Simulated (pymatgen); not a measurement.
# Powder pattern of EuAl₃B₄O₁₂

EuAl₃B₄O₁₂ (space group R32, No. 155), a = 9.384 Å and c = 7.399 Å (computed by DFT). What is shown is a simulation from the crystal structure: neutrons of 1.5402 Å, from 5° to 50°, kinematic theory, the atoms at rest. Lines under 1 % of the strongest are left out.

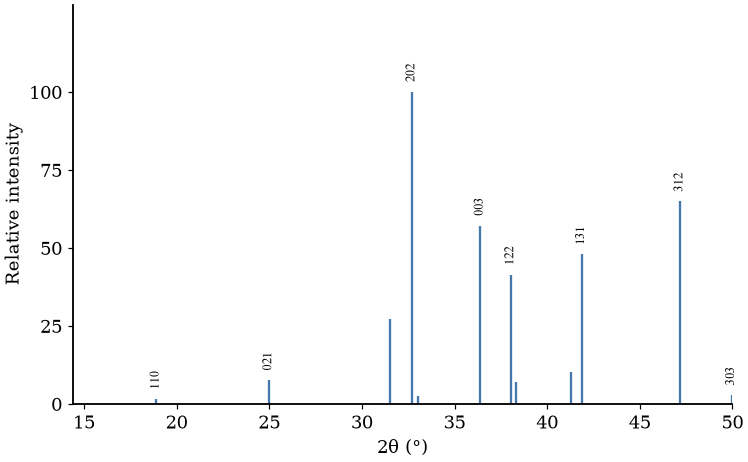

The highest line, (202), stands at 2θ = 32.70° (d = 2.736 Å). The next strongest, (312) at 47.17°, reaches 65 % of it. Towards low angles the pattern ends with (110) at 18.89°, from planes 4.692 Å apart. Six lines reach a fifth of the strongest: (211), (202), (003), (122), (131) and (312).

Cost of the run (pymatgen, neutron powder pattern, EuAl3B4O12): 1.2 s of wall time on 1 thread of Arm Neoverse V2, shared host.
